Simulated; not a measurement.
**H5OPSi: reading failed and doubtful runs**

3 inputs were typed for H5OPSi. Each is run as it stands; the log then has to tell whether the result can be used.

Method: the settings change from run to run; program: unnamed code, Gaussian basis.

## Step 1: The geometry

An earlier PBE0-D4 in a triple-zeta def2 set relaxation fixed the geometry.

SMILES `[SiH3]OP`, 8 atoms, charge 0, spin multiplicity 1.

Atoms are counted from 1 here; the program's logs count them from 0.

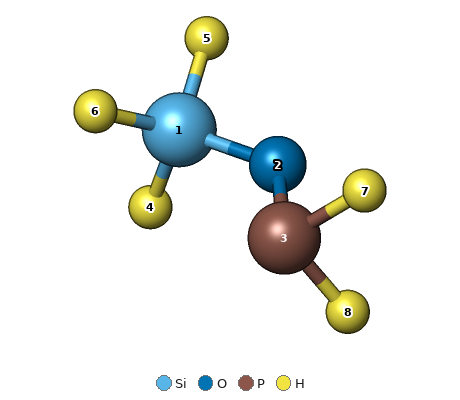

The geometry (colours as in the key); atoms are numbered from 1 in the order of the file.

## Step 2: Try 1

File in.yaml:

```yaml
crystal:
  periodic: [false, false, false]
  atoms:
    - {symbol: Si, position_ang: [-0.741076, 0.921482, -0.518516]}
    - {symbol: O, position_ang: [0.508234, -0.112816, -0.217256]}
    - {symbol: P, position_ang: [0.707150, -1.143408, 1.049265]}
    - {symbol: H, position_ang: [-1.873473, 0.194858, -1.148770]}
    - {symbol: H, position_ang: [-0.224601, 1.949780, -1.450840]}
    - {symbol: H, position_ang: [-1.207065, 1.550045, 0.744921]}
    - {symbol: H, position_ang: [2.123630, -1.048667, 1.160062]}
    - {symbol: H, position_ang: [0.799402, -2.368472, 0.325234]}
basis:
  gaussian: {orbitals: def2-mTZVPP}
total_charge: -1
magnetization: {spin_polarized: true, initial_magnetization: 2}
hamiltonian: {xc: {name: PBEsol}}
```

On the command line:

```bash
$ dft run in.yaml --threads 2 --pin off --events-out ev --progress --plain --max-ram 4352MiB
```

Output:

```text
Error: a molecule whose nuclei and cores have a total charge of 42 cannot have a net charge of -1 together with 2 unpaired electrons
```

It took 0.05 s on 2 threads of AMD EPYC 7B13, shared host.

**Diagnosis.** Refused before any calculation. The number of unpaired electrons doesn't fit the electron count. To mend it, make charge and initial_magnetization agree: an even electron count takes an even number of unpaired electrons.

## Step 3: Try 2

File in.yaml:

```yaml
crystal:
  periodic: [false, false, false]
  atoms:
    - {symbol: Si, position_ang: [-0.741076, 0.921482, -0.518516]}
    - {symbol: O, position_ang: [0.508234, -0.112816, -0.217256]}
    - {symbol: P, position_ang: [0.707150, -1.143408, 1.049265]}
    - {symbol: H, position_ang: [-1.873473, 0.194858, -1.148770]}
    - {symbol: H, position_ang: [-0.224601, 1.949780, -1.450840]}
    - {symbol: H, position_ang: [-1.207065, 1.550045, 0.744921]}
    - {symbol: H, position_ang: [2.123630, -1.048667, 1.160062]}
    - {symbol: H, position_ang: [0.799402, -2.368472, 0.325234]}
basis:
  gaussian: {orbitals: "6-311G**"}
hamiltonian: {xc: {name: revPBE0}}
output: {forces: true}
```

Launched as before.

Output:

```text
Error: <dir> can't be read: No such file or directory (os error 2)
```

Wall time 0.05 s (2 threads of AMD EPYC 7B13, shared host).

Diagnosis: Nothing was computed: the input was turned down at the start. It says: «<dir> can't be read: No such file or directory (os error 2)» The basis set isn't in the library under that name. The cure: name a listed orbital basis.

## Step 4: Try 3

File in.yaml:

```yaml
crystal:
  periodic: [false, false, false]
  atoms:
    - {symbol: Si, position_ang: [-1.630366, 2.027259, -1.140735]}
    - {symbol: O, position_ang: [1.118114, -0.248195, -0.477963]}
    - {symbol: P, position_ang: [1.555729, -2.515498, 2.308383]}
    - {symbol: H, position_ang: [-4.121641, 0.428688, -2.527294]}
    - {symbol: H, position_ang: [-0.494122, 4.289516, -3.191847]}
    - {symbol: H, position_ang: [-2.655542, 3.410098, 1.638826]}
    - {symbol: H, position_ang: [4.671987, -2.307068, 2.552135]}
    - {symbol: H, position_ang: [1.758683, -5.210639, 0.715515]}
basis:
  gaussian: {orbitals: def2-mTZVPP, point_charges: [{charge: -1.00, position_ang: [5.327, -0.431, -0.689]}]}
total_charge: 1
magnetization: {spin_polarized: true, initial_magnetization: 1}
hamiltonian: {xc: {name: wB97X-V}}
```

The command is unchanged.

Output:

```text
Functional definition: wB97X-V
  name "wB97X-V"
  cite "Mardirossian & Head-Gordon, Phys. Chem. Chem. Phys. 16, 9904 (2014) doi:10.1039/C3CP54374A"
  cite "Becke, J. Chem. Phys. 107, 8554 (1997) doi:10.1063/1.475007"
  cite "Vydrov & Van Voorhis, J. Chem. Phys. 133, 244103 (2010) doi:10.1063/1.3521275"
  parameter omega = 0.3/bohr
  parameter cx = 0.167
  parameter cx1 = 0.603
  parameter cx2 = 1.194
  parameter css0 = 0.556
  parameter css1 = -0.257
  parameter cos0 = 1.219
  parameter cos1 = -1.850
  parameter b = 6.0
  parameter c = 0.01
  exchange = spin_sum(e_x_unif_sr(omega)*poly(b97_u_x, 1 - cx, cx1, cx2)) + cx*exact_x_sr(omega) + exact_x_lr(omega)
  correlation = spin_sum(e_c_pw_same_spin*poly(b97_u_same, css0, css1))
      + integral(e_c_pw_opposite_spin*poly(b97_u_opposite, cos0, cos1)) + vv10(b, c)
935 factors; their error is unknown
306 factors; integrals over basis functions are off by at most 2.0e-5 eV
mean field evaluation 1: about -19210.5995 eV, gradient 7.9e1 eV
mean field evaluation 2: about -18809.5784 eV, gradient 8.5e1 eV
mean field evaluation 4: about -19008.6951 eV, gradient 1.3e2 eV
mean field evaluation 8: about -19253.9896 eV, gradient 1.3e1 eV
mean field evaluation 16: about -19261.8752 eV, gradient 3.1e-1 eV
mean field evaluation 32: about -19250.8876 eV, gradient 2.0e1 eV
mean field evaluation 64: about -19261.0450 eV, gradient 1.6e-1 eV
mean field evaluation 96: about -19261.7025 eV, gradient 2.3e0 eV
mean field evaluation 128: about -19261.7040 eV, gradient 3.9e0 eV
mean field evaluation 160: about -19262.0911 eV, gradient 7.4e-1 eV
mean field evaluation 192: about -19262.1990 eV, gradient 7.7e-1 eV
Error: SIGTERM received: run cancelled behind 218 evaluations of the mean field
```

Run time: 91 s. Hardware: 2 threads of AMD EPYC 7B13, shared host.

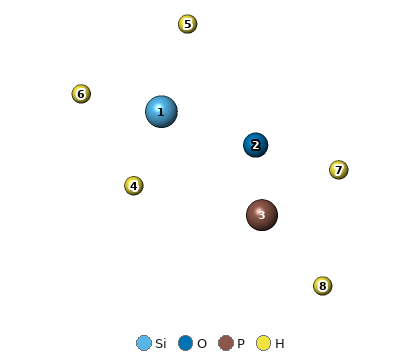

The geometry of this input.

**Diagnosis.** Time ran out. The geometry is stretched to more than twice its size. The shortest distance is 3.13 Å (P3–H7), against 1.42 Å in the relaxed molecule. It also asks for charge 1 and multiplicity 2, another species or state than the molecule above. To mend it, use the relaxed coordinates, and remove the point charge, and set charge and spin to those of the species named.

## Step 5: Summary

```tsv
try	level	ended	cause	time
1	PBEsol/def2-mTZVPP	refused	the number of unpaired electrons doesn't fit the electron count	0.05 s
2	revPBE0/6-311G**	refused	the basis set isn't in the library under that name	0.05 s
3	wB97X-V/def2-mTZVPP	timeout	the geometry is stretched to more than twice its size	91 s
```

In words: 2 refused, 1 timeout. A refusal costs next to no computing time.
